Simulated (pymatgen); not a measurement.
# Which form of Fe₃B?

Fe₃B is shown here in two structures: orthorhombic Pnma with a = 5.406 Å, b = 6.661 Å and c = 4.364 Å, and tetragonal I4̄ with a = 8.582 Å and c = 4.246 Å; both cells were computed by DFT. Both are simulations from the crystal structure: Co Kα radiation (1.7903 Å), from 5° to 55°, kinematic theory, B factors of 0.8 to 1.0 Å². Lines under 1 % of the strongest are left out.

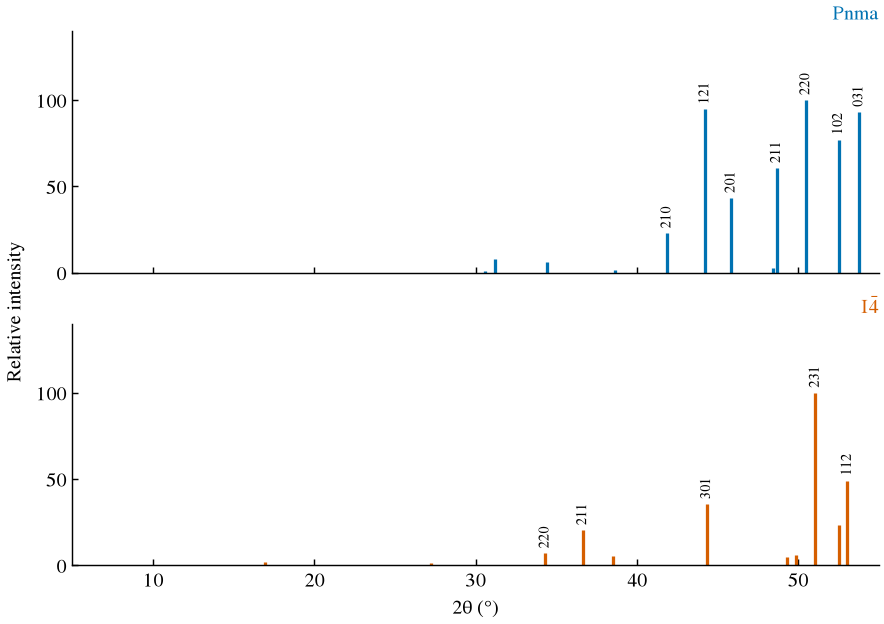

A line at 53.78° (93 %) points to Pnma: I4̄ has none within 0.6° of it. Both take about 9.8 Å³ an atom, so the density would hardly tell them apart. The simulation doesn't tell which of the two is stable.

Wall times of the underlying runs (pymatgen, X-ray powder pattern, Fe3B): 2 runs, 1.1 to 1.2 s each, on 1 thread of Arm Neoverse V2, shared host.
